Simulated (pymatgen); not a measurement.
# NiMoO₄ seen with X-rays and with neutrons

NiMoO₄, monoclinic, space group P2/c (No. 13), with a = 4.558 Å, b = 5.659 Å, c = 4.865 Å and β = 90.7° (computed by DFT). The two patterns below are simulations from the same structure, for X-rays of 0.3542 Å and neutrons of 1.909 Å (without magnetic scattering). The axis Q = 4π sin θ/λ doesn’t depend on the wavelength, so lines of the same planes stand at the same place.

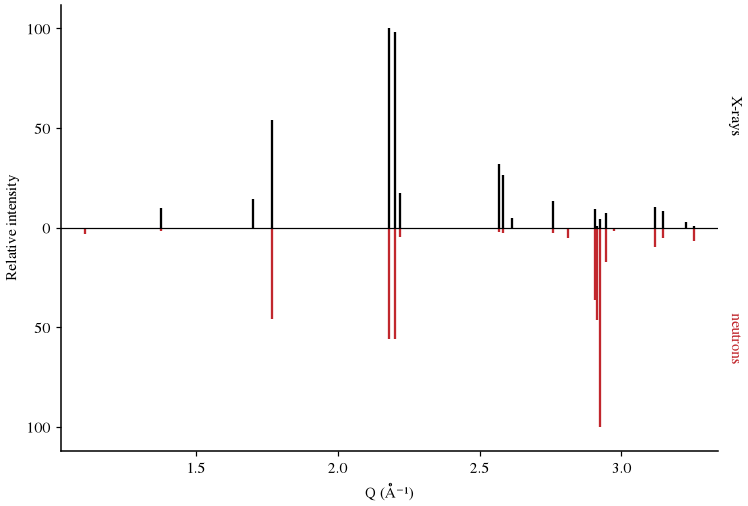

In the range that both cover, (111̄) (d = 2.881 Å) is the strongest line with X-rays and (121) (d = 2.149 Å) with neutrons. (121) goes from 4 % with X-rays to 100 % with neutrons. (111̄) goes from 100 % with X-rays to 56 % with neutrons. X-rays scatter from electrons, so Mo with 42 of them outweighs O with 8, and the atoms' scattering falls off towards high Q. Neutrons scatter from nuclei, without such a fall-off, and with scattering lengths that have nothing to do with the number of electrons: 6.7 fm for Mo, 10.3 fm for Ni and 5.8 fm for O. The X-ray pattern was computed with the atoms at rest, the neutron pattern with B factors of 0.6 to 0.7 Å². Both patterns are scaled to their strongest line in the range shown; lines under about 0.5 % are missing. The structure is taken as given: this run doesn't tell whether it is the form that the compound takes at room conditions.

Wall times of the underlying runs (pymatgen, NiMoO4), all on 1 thread of Intel Xeon 6975P-C (Granite Rapids), shared host:

| run | wall time |
| --- | --- |
| X-ray powder pattern | 1.6 s |
| neutron powder pattern | 1.7 s |
